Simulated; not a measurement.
The crystal is HfO2 (P4_2/nmc).

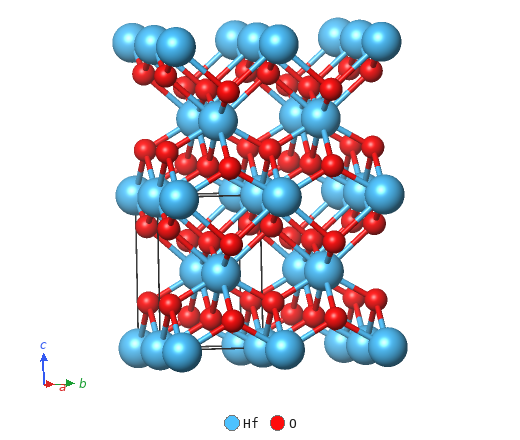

The structure (hafnium blue, oxygen red). 2×2×2 cells are drawn. Some periodic images of atoms are drawn too.

```xyz
6
Lattice="3.5580 0.0000 0.0000 0.0000 3.5580 0.0000 0.0000 0.0000 5.1719" Properties=species:S:1:pos:R:3 pbc="T T T"
Hf    1.7790    1.7790    2.5859
Hf    0.0000    0.0000    0.0000
O     0.0000    1.7790    3.6059
O     1.7790    0.0000    4.1519
O     1.7790    0.0000    1.5660
O     0.0000    1.7790    1.0199
```

The cell and positions are those that the Materials Project relaxed with its own functionals (PBE, PBE+U or r2SCAN), kept fixed. This is not the form that HfO2 usually takes at ambient conditions. Spin-orbit coupling is left out unless a run names it.

Gaps computed with an electronic-structure code without a self-energy: LDA 4.56 eV, PBE 4.77 eV and r2SCAN 5.31 eV. The mean ε∞ by PBE perturbation theory is 5.07.

Q: Estimate the G0W0@PBE gap with 6×6×4 mesh, 518 empty bands, screening to 230 eV, PAW set soft_1 files.

About 6.29 eV: on its mesh the run moves the gap from 4.77 eV by +1.52 eV. Among the scalar-relativistic levels given, r2SCAN is nearest (−0.98 eV). One-shot corrections scale roughly with one over ε∞, here 0.20. Bands and cutoff are finite, so the gap is not at the basis limit. The miss can reach some tenths of an eV and take either sign; the mesh is an error of its own. The many-body steps are scalar-relativistic: spin-orbit coupling is not in them.

Wall times in the study that this comes from, which may hold more runs than are used here (HfO2, 6 atoms), all on 1 × NVIDIA H100 80GB HBM3 (shared by up to 6 runs) with 2 threads of AMD EPYC 7R13 (Zen 3), shared host:

| run | level | k-mesh | cutoff | empty bands | screening cutoff | frequencies | runs | wall time |
| --- | --- | --- | --- | --- | --- | --- | --- | --- |
| SCF and bands | PBE | 6×6×4 | 420 eV | – | – | – | 1 | 7.2 s |
| G0W0 | PBE | 4×4×2 to 6×6×4 | 420 eV to 930 eV | 85 to 518 | 69 eV to 230 eV | contour deformation; plasmon pole | 7 | 14 s to 2.5 min each |
| SCF and bands | HSE06 | 4×4×4 | 420 eV | – | – | – | 1 | 14 s |
| SCF and bands | r2SCAN | 6×6×4 | 500 eV | – | – | – | 1 | 4 s |
| SCF and bands | PBE, spin-orbit | 6×6×4 | 420 eV | – | – | – | 1 | 7.8 s |
| G0W0 | HSE06 | 6×6×4 | 420 eV | 241 | 138 eV | contour deformation | 1 | 1.9 min |
| SCF and optical response | PBE | 6×6×4 | 420 eV | – | – | – | 1 | 19 s |
| dielectric response | PBE | 6×6×4 | 420 eV | – | – | – | 1 | 27 s |
| G0W0 (altered settings) | PBE | 4×4×4 | 420 eV | 148 | 100 eV | contour deformation | 1 | 8.9 s |
| SCF and bands | PBE0 | 4×4×4 | 420 eV | – | – | – | 1 | 19 s |
| SCF and bands | LDA | 6×6×4 | 420 eV | – | – | – | 1 | 4.1 s |
| G0W0 | LDA | 6×6×4 | 420 eV | 241 | 138 eV | contour deformation | 1 | 44 s |
| SCF and bands | dielectric-dependent PBE0 | 4×4×4 | 420 eV | – | – | – | 1 | 33 s |

[Paths, hosts, dates, memory and timing lines, banners, echoed tables and standing remarks are left out of the program output.]

[Logs are printed without paths, hosts, clocks, repeated set-up lines and the standing remarks that a program may print on its own settings, such as how far it seeks lower states.]

[Runs of the session that timed out or met a known fault of the program may be left out.]

[Cells called generated may have been cut or substituted from an entry of the Crystallography Open Database or the Materials Project.]

[Hosts, paths, dates, database ids (printed as entryN), source tags and the programs' standing remarks are cut or masked in the printed files.]
